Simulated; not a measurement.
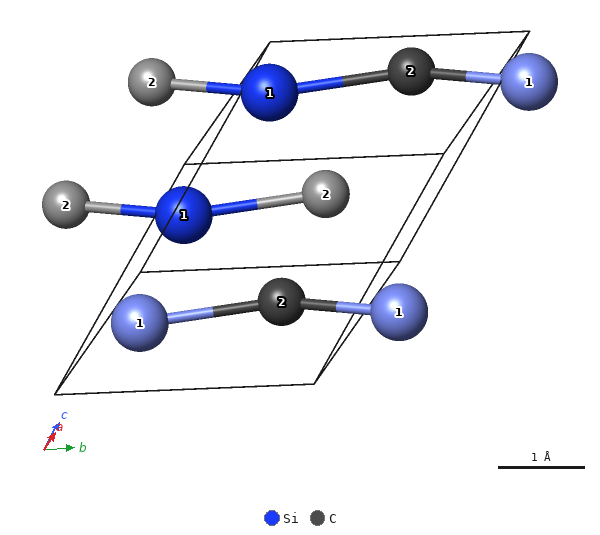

*The structure as given in the input (ball-and-stick view of the cell of the calculation, seen at an oblique angle; neighbours outside the cell are drawn fainter; atoms are numbered from 1 in the order of the input).*

Near neighbours in the crystal (not all of them lie inside the picture): Si has 2 C at 1.52 to 1.68 Å; C has 2 Si at 1.52 to 1.68 Å.

**SiC: geometry relaxation (part 1 of 3)**

SiC (P1, 2 atoms in the cell), computed with DFT PBE, scalar-relativistic, plane waves, PAW, no spin polarisation.

The structure derives from an entry of the Crystallography Open Database. It belongs to a series of runs on one base structure; here: all atoms moved at random, sigma 0.4 A a component; relaxed back. Figures and captions count atoms from 1; the log counts them from 0 in places.

Input file
```yaml
crystal:
  lattice:
    - [0.0, 2.1898640989, 2.1898640989]
    - [2.1898640989, 0.0, 2.1898640989]
    - [2.1898640989, 2.1898640989, 0.0]
  atoms:
    - { symbol: Si, position: [-0.06278622, 0.114549573, -0.1918160989] }
    - { symbol: C, position: [0.81278622, 0.635450427, 0.9418160989] }
basis:
  ecutwfc: 420
kpoints:
  mp_grid: { grid: [10, 10, 10] }
hamiltonian:
  xc: pbe
scf:
  occupations: { method: gaussian, width: 0.05 }
output:
  forces: true
  stress: true
  eigenvalues: true
  write_density: true
  write_potential: true
  elf: true
  volumetric_format: npy
relax:
  adjacent_minimum: "off"
  f_tol: 0.01
  max_steps: 80
  cell: { stress_tol: 0.1 }
```

Machine: 1 thread of Intel Xeon @ 2.50GHz (Skylake/Cascade Lake), 32 GiB of memory available, shared host.

Run as:
```bash
dft run input.yaml --threads 1 --pin off --max-ram 2560MiB --backend cpu --events-out ev --progress --plain --runs-dir out
```

Output
```
Engine: dft, x86_64-unknown-linux-gnu
Pseudopotentials: kind: paw
Pseudopotential: Si, paw, valence charge 4, recommended cutoff 420 eV (normal), Si.paw
Pseudopotential: C, paw, valence charge 4, recommended cutoff 420 eV (normal), C.paw
Functional definition: PBE
  parameter kappa = 0.804
  parameter beta = 0.06672455060314922
  exchange = pbe_x(kappa = kappa, mu = beta*pi^2/3)
  correlation = pbe_c(beta = beta)
Crystal: 2 atoms, lattice volume = 21.003 Å³
Basis set: ecut = 420 eV, 411 PW (Γ), exchange–correlation on 48×48×48 points (8 copies of the dense FFT grid, shifted against one another)
Bands: 8, of which v1, the nominal top of the filled ones, is band 4 counted from 1 (3 counted from 0)
Symmetry: 1 space group operations
Space group: P1 (ITA 1), of the structure as read, at distance tolerance 2.8e-5 Å
k-points: 504 of 1000 (time reversal used)
Non-local potential: Si, projectors of the file, l = 0: 2, l = 1: 2, l = 2: 2
Non-local potential: C, projectors of the file, l = 0: 2, l = 1: 2, l = 2: 1
PAW form: soft (Blöchl's): semilocal exchange-correlation on the pseudo side does not see the compensation charge
PAW one-centre angular grid: Si, 110 points (default); XC on 64 Gauss nodes
PAW one-centre angular grid: C, 110 points (default); XC on 64 Gauss nodes
Initial density: superposition of atomic densities (neutral atoms: chi_scale 0, normalization atom), corrected by the library's trained network
Initial wavefunctions: pseudopotential atomic-orbital guess
Functional: x = pbe(κ = 0.804, μ = 0.2195149727645171), c = pbe(β = 0.06672455060314922)
SCF iter   1: F=—  HF=-883.158107 eV  |F-HF|=—  |Δ(HF+E_count)|=         —  Δρ=1.05e-2  dr2=2.67e-2  ethr=1.77e-3  ⟨swp⟩=6.1  Hψ=34455  notcnv=0
preconditioner: auto → none  [metal: Δε(μ)=0.004 eV  Ē_g=13.199 eV  σ=0.050 eV  W_gap=0.04  n_scr=0 (ndim 8)  ℏωp=22.9 eV  f_vac=0.000  D(μ)=0.48/eV (n_scr^D=0)]
SCF iter   2: F=—  HF=-883.152217 eV  |F-HF|=—  |Δ(HF+E_count)|=   5.89e-3  Δρ=3.81e-3  dr2=3.24e-3  ethr=3.33e-4  ⟨swp⟩=1.8  Hψ=8815  notcnv=0
SCF iter   3: F=—  HF=-883.151803 eV  |F-HF|=—  |Δ(HF+E_count)|=   4.15e-4  Δρ=4.69e-4  dr2=1.85e-5  ethr=4.05e-5  ⟨swp⟩=2.0  Hψ=5785  notcnv=0
SCF iter   4: F=—  HF=-883.151828 eV  |F-HF|=—  |Δ(HF+E_count)|=   2.57e-5  Δρ=6.81e-5  dr2=5.06e-7  ethr=2.32e-7  ⟨swp⟩=2.2  Hψ=6053  notcnv=0
iter 5 did not close the SCF: its close was put off for the readings that it lacked (scf_convergence_deferred on its scf_iter line)
SCF iter   5: F=-883.151829 eV  HF=-883.151829 eV  |F-HF|=7.50e-10  |Δ(HF+E_count)|=   4.21e-7  Δρ=8.34e-6  dr2=1.04e-8  ethr=6.33e-9  ⟨swp⟩=2.6  Hψ=6238  notcnv=0
SCF iter   6: F=-883.151829 eV  HF=-883.151829 eV  |F-HF|=8.36e-11  |Δ(HF+E_count)|=   1.47e-9  Δρ=1.71e-6  dr2=4.28e-10  ethr=1.30e-10  ⟨swp⟩=5.1  Hψ=19883  notcnv=0
SCF 1 converged in 6 iterations: F = -883.151829 eV  dr2 = 4.28e-10
  greatest PAW one-centre occupation: 0.694 electrons in one spin orbital (limit 2), on the C atom at site 1 (counted from 0), in its partial waves of l = 0
relax step   1: F+E_penalty+E_count = -883.15182889 eV  Δ(F+E_penalty+E_count) = +0.000e0 eV  max|allowed force component| = 7.978e0 eV/Å  Δτ_max = 0.0000 Å  P = +47.639 GPa  Ω = 21.003 Å³  (6 SCF iters, dr2 threshold 1.00e-7 eV, accepted)
Crystal: 2 atoms, lattice volume = 21.963 Å³
Basis set: ecut = 420 eV, 419 PW (Γ), exchange–correlation on 48×48×48 points (8 copies of the dense FFT grid, shifted against one another)
Initial density: handed on by an earlier stage of this run
Initial wavefunctions: those handed on with the density
iter 1 solved again at ethr=2.19e-3 eV; its pass at ethr=3.10e-3 eV (dr2=1.76e-1 eV) is discarded
SCF iter   1: F=—  HF=-884.081355 eV  |F-HF|=—  |Δ(HF+E_count)|=         —  Δρ=2.57e-2  dr2=1.70e-1  ethr=2.19e-3  ⟨swp⟩=1.0  Hψ=39750  notcnv=0
preconditioner: auto → none  [metal: Δε(μ)=0.008 eV  Ē_g=12.714 eV  σ=0.050 eV  W_gap=0.09  n_scr=0 (ndim 8)  ℏωp=22.4 eV  f_vac=0.000  D(μ)=0.52/eV (n_scr^D=0)]
SCF iter   2: F=—  HF=-884.031052 eV  |F-HF|=—  |Δ(HF+E_count)|=   5.03e-2  Δρ=8.06e-3  dr2=1.56e-2  ethr=2.13e-3  ⟨swp⟩=2.8  Hψ=6782  notcnv=0
SCF iter   3: F=—  HF=-884.026373 eV  |F-HF|=—  |Δ(HF+E_count)|=   4.68e-3  Δρ=9.67e-4  dr2=9.55e-5  ethr=1.95e-4  ⟨swp⟩=3.0  Hψ=7864  notcnv=0
SCF iter   4: F=—  HF=-884.026391 eV  |F-HF|=—  |Δ(HF+E_count)|=   1.81e-5  Δρ=1.64e-4  dr2=1.96e-6  ethr=1.19e-6  ⟨swp⟩=2.2  Hψ=6326  notcnv=0
iter 5 did not close the SCF: its close was put off for the readings that it lacked (scf_convergence_deferred on its scf_iter line)
SCF iter   5: F=-884.026393 eV  HF=-884.026393 eV  |F-HF|=5.41e-8  |Δ(HF+E_count)|=   2.32e-6  Δρ=2.06e-5  dr2=3.07e-8  ethr=2.45e-8  ⟨swp⟩=2.1  Hψ=6061  notcnv=0
SCF iter   6: F=-884.026393 eV  HF=-884.026393 eV  |F-HF|=2.22e-10  |Δ(HF+E_count)|=   5.84e-8  Δρ=2.65e-6  dr2=1.03e-9  ethr=3.84e-10  ⟨swp⟩=5.1  Hψ=20066  notcnv=0
SCF 2 converged in 6 iterations: F = -884.026393 eV  dr2 = 1.03e-9
  greatest PAW one-centre occupation: 0.679 electrons in one spin orbital (limit 2), on the C atom at site 1 (counted from 0), in its partial waves of l = 0
relax step   2: F+E_penalty+E_count = -884.02639333 eV  Δ(F+E_penalty+E_count) = -8.746e-1 eV  max|allowed force component| = 4.875e0 eV/Å  Δτ_max = 0.0200 Å  P = +22.109 GPa  Ω = 21.963 Å³  energy of the carried Pulay correction = -1.707e-3 eV  (6 SCF iters, dr2 threshold 2.00e-7 eV, accepted)
Crystal: 2 atoms, lattice volume = 21.979 Å³
Basis set: ecut = 420 eV, 429 PW (Γ), exchange–correlation on 48×48×48 points (8 copies of the dense FFT grid, shifted against one another)
iter 1 solved again at ethr=1.39e-3 eV; its pass at ethr=3.10e-3 eV (dr2=1.11e-1 eV) is discarded
SCF iter   1: F=—  HF=-884.902645 eV  |F-HF|=—  |Δ(HF+E_count)|=         —  Δρ=2.18e-2  dr2=1.08e-1  ethr=1.39e-3  ⟨swp⟩=1.0  Hψ=39886  notcnv=0
preconditioner: auto → none  [metal: Δε(μ)=0.036 eV  Ē_g=12.689 eV  σ=0.050 eV  W_gap=0.39  n_scr=0 (ndim 8)  ℏωp=22.4 eV  f_vac=0.000  D(μ)=0.26/eV (n_scr^D=0)]
SCF iter   2: F=—  HF=-884.868254 eV  |F-HF|=—  |Δ(HF+E_count)|=   3.44e-2  Δρ=7.59e-3  dr2=1.14e-2  ethr=1.35e-3  ⟨swp⟩=2.8  Hψ=6892  notcnv=0
SCF iter   3: F=—  HF=-884.864964 eV  |F-HF|=—  |Δ(HF+E_count)|=   3.29e-3  Δρ=1.01e-3  dr2=1.06e-4  ethr=1.42e-4  ⟨swp⟩=3.0  Hψ=7869  notcnv=0
SCF iter   4: F=—  HF=-884.864983 eV  |F-HF|=—  |Δ(HF+E_count)|=   1.83e-5  Δρ=1.54e-4  dr2=1.87e-6  ethr=1.33e-6  ⟨swp⟩=2.0  Hψ=5799  notcnv=0
iter 5 did not close the SCF: its close was put off for the readings that it lacked (scf_convergence_deferred on its scf_iter line)
SCF iter   5: F=-884.864985 eV  HF=-884.864985 eV  |F-HF|=3.22e-8  |Δ(HF+E_count)|=   1.97e-6  Δρ=1.68e-5  dr2=2.19e-8  ethr=2.34e-8  ⟨swp⟩=2.1  Hψ=6068  notcnv=0
SCF iter   6: F=-884.864985 eV  HF=-884.864985 eV  |F-HF|=1.81e-10  |Δ(HF+E_count)|=   3.50e-8  Δρ=1.87e-6  dr2=6.10e-10  ethr=2.73e-10  ⟨swp⟩=5.0  Hψ=19759  notcnv=0
SCF 3 converged in 6 iterations: F = -884.864985 eV  dr2 = 6.10e-10
  greatest PAW one-centre occupation: 0.664 electrons in one spin orbital (limit 2), on the C atom at site 1 (counted from 0), in its partial waves of l = 0
relax step   3: F+E_penalty+E_count = -884.86498459 eV  Δ(F+E_penalty+E_count) = -8.386e-1 eV  max|allowed force component| = 2.653e0 eV/Å  Δτ_max = 0.0468 Å  P = +3.729 GPa  Ω = 21.979 Å³  energy of the carried Pulay correction = -1.734e-3 eV  (6 SCF iters, dr2 threshold 2.00e-7 eV, accepted)
Crystal: 2 atoms, lattice volume = 21.530 Å³
Basis set: ecut = 420 eV, 405 PW (Γ), exchange–correlation on 48×48×48 points (8 copies of the dense FFT grid, shifted against one another)
iter 1 solved again at ethr=7.86e-4 eV; its pass at ethr=3.10e-3 eV (dr2=6.28e-2 eV) is discarded
SCF iter   1: F=—  HF=-885.631375 eV  |F-HF|=—  |Δ(HF+E_count)|=         —  Δρ=1.80e-2  dr2=6.23e-2  ethr=7.86e-4  ⟨swp⟩=1.0  Hψ=39688  notcnv=0
preconditioner: auto → none  [metal: Δε(μ)=0.021 eV  Ē_g=12.940 eV  σ=0.050 eV  W_gap=0.24  n_scr=0 (ndim 8)  ℏωp=22.6 eV  f_vac=0.000  D(μ)=0.23/eV (n_scr^D=0)]
SCF iter   2: F=—  HF=-885.609643 eV  |F-HF|=—  |Δ(HF+E_count)|=   2.17e-2  Δρ=6.36e-3  dr2=6.13e-3  ethr=7.78e-4  ⟨swp⟩=3.0  Hψ=7615  notcnv=0
SCF iter   3: F=—  HF=-885.608272 eV  |F-HF|=—  |Δ(HF+E_count)|=   1.37e-3  Δρ=1.98e-3  dr2=7.14e-4  ethr=7.66e-5  ⟨swp⟩=2.6  Hψ=6362  notcnv=0
SCF iter   4: F=—  HF=-885.608143 eV  |F-HF|=—  |Δ(HF+E_count)|=   1.28e-4  Δρ=6.29e-4  dr2=6.30e-5  ethr=8.92e-6  ⟨swp⟩=2.5  Hψ=5873  notcnv=0
SCF iter   5: F=—  HF=-885.608138 eV  |F-HF|=—  |Δ(HF+E_count)|=   4.93e-6  Δρ=1.24e-4  dr2=1.81e-6  ethr=7.87e-7  ⟨swp⟩=2.0  Hψ=5472  notcnv=0
SCF iter   6: F=-885.608139 eV  HF=-885.608139 eV  |F-HF|=1.38e-8  |Δ(HF+E_count)|=   5.04e-7  Δρ=1.41e-5  dr2=1.76e-8  ethr=2.50e-9  ⟨swp⟩=9.7  Hψ=29491  notcnv=0
SCF 4 converged in 6 iterations: F = -885.608139 eV  dr2 = 1.76e-8
  greatest PAW one-centre occupation: 0.653 electrons in one spin orbital (limit 2), on the C atom at site 1 (counted from 0), in its partial waves of l = 0
relax step   4: F+E_penalty+E_count = -885.60813876 eV  Δ(F+E_penalty+E_count) = -7.432e-1 eV  max|allowed force component| = 1.799e0 eV/Å  Δτ_max = 0.0638 Å  P = -4.914 GPa  Ω = 21.530 Å³  energy of the carried Pulay correction = -9.463e-4 eV  (6 SCF iters, dr2 threshold 2.00e-7 eV, accepted)
Crystal: 2 atoms, lattice volume = 20.851 Å³
Basis set: ecut = 420 eV, 397 PW (Γ), exchange–correlation on 48×48×48 points (8 copies of the dense FFT grid, shifted against one another)
iter 1 solved again at ethr=9.12e-4 eV; its pass at ethr=3.10e-3 eV (dr2=7.30e-2 eV) is discarded
SCF iter   1: F=—  HF=-886.178965 eV  |F-HF|=—  |Δ(HF+E_count)|=         —  Δρ=1.99e-2  dr2=7.46e-2  ethr=9.12e-4  ⟨swp⟩=1.0  Hψ=39185  notcnv=0
preconditioner: auto → none  [metal: Δε(μ)=0.046 eV  Ē_g=13.372 eV  σ=0.050 eV  W_gap=0.47  n_scr=0 (ndim 8)  ℏωp=23.0 eV  f_vac=0.000  D(μ)=0.18/eV (n_scr^D=0)]
SCF iter   2: F=—  HF=-886.152969 eV  |F-HF|=—  |Δ(HF+E_count)|=   2.60e-2  Δρ=6.77e-3  dr2=6.80e-3  ethr=9.12e-4  ⟨swp⟩=3.0  Hψ=7694  notcnv=0
SCF iter   3: F=—  HF=-886.151449 eV  |F-HF|=—  |Δ(HF+E_count)|=   1.52e-3  Δρ=2.39e-3  dr2=1.06e-3  ethr=8.50e-5  ⟨swp⟩=2.9  Hψ=7559  notcnv=0
SCF iter   4: F=—  HF=-886.151237 eV  |F-HF|=—  |Δ(HF+E_count)|=   2.11e-4  Δρ=7.03e-4  dr2=5.49e-5  ethr=1.32e-5  ⟨swp⟩=2.6  Hψ=5849  notcnv=0
SCF iter   5: F=—  HF=-886.151241 eV  |F-HF|=—  |Δ(HF+E_count)|=   4.33e-6  Δρ=9.60e-5  dr2=8.10e-7  ethr=6.86e-7  ⟨swp⟩=1.9  Hψ=5391  notcnv=0
SCF iter   6: F=-886.151242 eV  HF=-886.151242 eV  |F-HF|=5.94e-9  |Δ(HF+E_count)|=   5.17e-7  Δρ=9.19e-6  dr2=6.28e-9  ethr=2.50e-9  ⟨swp⟩=9.0  Hψ=29024  notcnv=0
SCF 5 converged in 6 iterations: F = -886.151242 eV  dr2 = 6.28e-9
  greatest PAW one-centre occupation: 0.648 electrons in one spin orbital (limit 2), on the C atom at site 1 (counted from 0), in its partial waves of l = 0
relax step   5: F+E_penalty+E_count = -886.15124197 eV  Δ(F+E_penalty+E_count) = -5.431e-1 eV  max|allowed force component| = 7.697e-1 eV/Å  Δτ_max = 0.0662 Å  P = -4.924 GPa  Ω = 20.851 Å³  energy of the carried Pulay correction = +2.772e-4 eV  (6 SCF iters, dr2 threshold 2.00e-7 eV, accepted)
Crystal: 2 atoms, lattice volume = 20.315 Å³
Basis set: ecut = 420 eV, 387 PW (Γ), exchange–correlation on 48×48×48 points (8 copies of the dense FFT grid, shifted against one another)
iter 1 solved again at ethr=7.63e-4 eV; its pass at ethr=3.10e-3 eV (dr2=6.10e-2 eV) is discarded
SCF iter   1: F=—  HF=-886.515625 eV  |F-HF|=—  |Δ(HF+E_count)|=         —  Δρ=1.79e-2  dr2=6.29e-2  ethr=7.63e-4  ⟨swp⟩=1.0  Hψ=39022  notcnv=0
preconditioner: auto → none  [metal: Δε(μ)=0.030 eV  Ē_g=13.811 eV  σ=0.050 eV  W_gap=0.31  n_scr=0 (ndim 8)  ℏωp=23.3 eV  f_vac=0.000  D(μ)=0.13/eV (n_scr^D=0)]
SCF iter   2: F=—  HF=-886.496965 eV  |F-HF|=—  |Δ(HF+E_count)|=   1.87e-2  Δρ=6.28e-3  dr2=5.72e-3  ethr=7.63e-4  ⟨swp⟩=2.7  Hψ=7747  notcnv=0
SCF iter   3: F=—  HF=-886.495835 eV  |F-HF|=—  |Δ(HF+E_count)|=   1.13e-3  Δρ=2.50e-3  dr2=8.41e-4  ethr=7.15e-5  ⟨swp⟩=2.7  Hψ=6501  notcnv=0
SCF iter   4: F=—  HF=-886.495787 eV  |F-HF|=—  |Δ(HF+E_count)|=   4.79e-5  Δρ=5.06e-4  dr2=2.42e-5  ethr=1.05e-5  ⟨swp⟩=2.0  Hψ=5970  notcnv=0
SCF iter   5: F=—  HF=-886.495799 eV  |F-HF|=—  |Δ(HF+E_count)|=   1.16e-5  Δρ=6.15e-5  dr2=3.11e-7  ethr=3.03e-7  ⟨swp⟩=2.0  Hψ=5582  notcnv=0
SCF iter   6: F=-886.495799 eV  HF=-886.495799 eV  |F-HF|=2.66e-9  |Δ(HF+E_count)|=   2.19e-7  Δρ=6.14e-6  dr2=2.86e-9  ethr=2.50e-9  ⟨swp⟩=8.9  Hψ=27824  notcnv=0
SCF 6 converged in 6 iterations: F = -886.495799 eV  dr2 = 2.86e-9
relax step   6: F+E_penalty+E_count = -886.49579902 eV  Δ(F+E_penalty+E_count) = -3.446e-1 eV  max|allowed force component| = 1.430e0 eV/Å  Δτ_max = 0.0360 Å  P = +1.086 GPa  Ω = 20.315 Å³  energy of the carried Pulay correction = +1.272e-3 eV  (6 SCF iters, dr2 threshold 2.00e-7 eV, accepted)
Crystal: 2 atoms, lattice volume = 20.249 Å³
iter 1 solved again at ethr=2.38e-4 eV; its pass at ethr=3.10e-3 eV (dr2=1.90e-2 eV) is discarded
SCF iter   1: F=—  HF=-886.751834 eV  |F-HF|=—  |Δ(HF+E_count)|=         —  Δρ=1.04e-2  dr2=2.00e-2  ethr=2.38e-4  ⟨swp⟩=1.0  Hψ=39294  notcnv=0
preconditioner: auto → none  [insulator: Δε(μ)=0.248 eV  Ē_g=13.974 eV  σ=0.050 eV  W_gap=1.00  n_scr=0 (ndim 8)  ℏωp=23.3 eV  f_vac=0.000  D(μ)=0.00/eV (n_scr^D=0)  ε∞_Penn≈3.8]
SCF iter   2: F=—  HF=-886.745726 eV  |F-HF|=—  |Δ(HF+E_count)|=   6.11e-3  Δρ=3.73e-3  dr2=1.95e-3  ethr=2.38e-4  ⟨swp⟩=3.0  Hψ=7755  notcnv=0
SCF iter   3: F=—  HF=-886.745534 eV  |F-HF|=—  |Δ(HF+E_count)|=   1.92e-4  Δρ=1.22e-3  dr2=2.20e-4  ethr=2.44e-5  ⟨swp⟩=2.2  Hψ=6041  notcnv=0
SCF iter   4: F=—  HF=-886.745524 eV  |F-HF|=—  |Δ(HF+E_count)|=   9.87e-6  Δρ=3.78e-4  dr2=1.30e-5  ethr=2.76e-6  ⟨swp⟩=2.4  Hψ=5912  notcnv=0
SCF iter   5: F=—  HF=-886.745536 eV  |F-HF|=—  |Δ(HF+E_count)|=   1.27e-5  Δρ=4.70e-5  dr2=1.67e-7  ethr=2.50e-9  ⟨swp⟩=6.9  Hψ=28639  notcnv=0
SCF iter   6: F=-886.745537 eV  HF=-886.745537 eV  |F-HF|=8.73e-10  |Δ(HF+E_count)|=   1.29e-7  Δρ=3.06e-6  dr2=7.26e-10  ethr=2.09e-9  ⟨swp⟩=5.3  Hψ=20474  notcnv=0
SCF 7 converged in 6 iterations: F = -886.745537 eV  dr2 = 7.26e-10
  greatest PAW one-centre occupation: 0.647 electrons in one spin orbital (limit 2), on the C atom at site 1 (counted from 0), in its partial waves of l = 0
relax step   7: F+E_penalty+E_count = -886.74553656 eV  Δ(F+E_penalty+E_count) = -2.497e-1 eV  max|allowed force component| = 5.970e-1 eV/Å  Δτ_max = 0.0336 Å  P = +3.130 GPa  Ω = 20.249 Å³  energy of the carried Pulay correction = +1.397e-3 eV  (6 SCF iters, dr2 threshold 2.00e-7 eV, accepted)
Crystal: 2 atoms, lattice volume = 20.228 Å³
Basis set: ecut = 420 eV, 395 PW (Γ), exchange–correlation on 48×48×48 points (8 copies of the dense FFT grid, shifted against one another)
iter 1 solved again at ethr=1.15e-4 eV; its pass at ethr=3.10e-3 eV (dr2=9.20e-3 eV) is discarded
```

Cost: the PBE cell relaxation behind this (2 atoms in its input) took 4.3 min of wall time on one thread of Intel Xeon Platinum 8259CL (Skylake/Cascade Lake). The machine was shared, and the program was a development build.
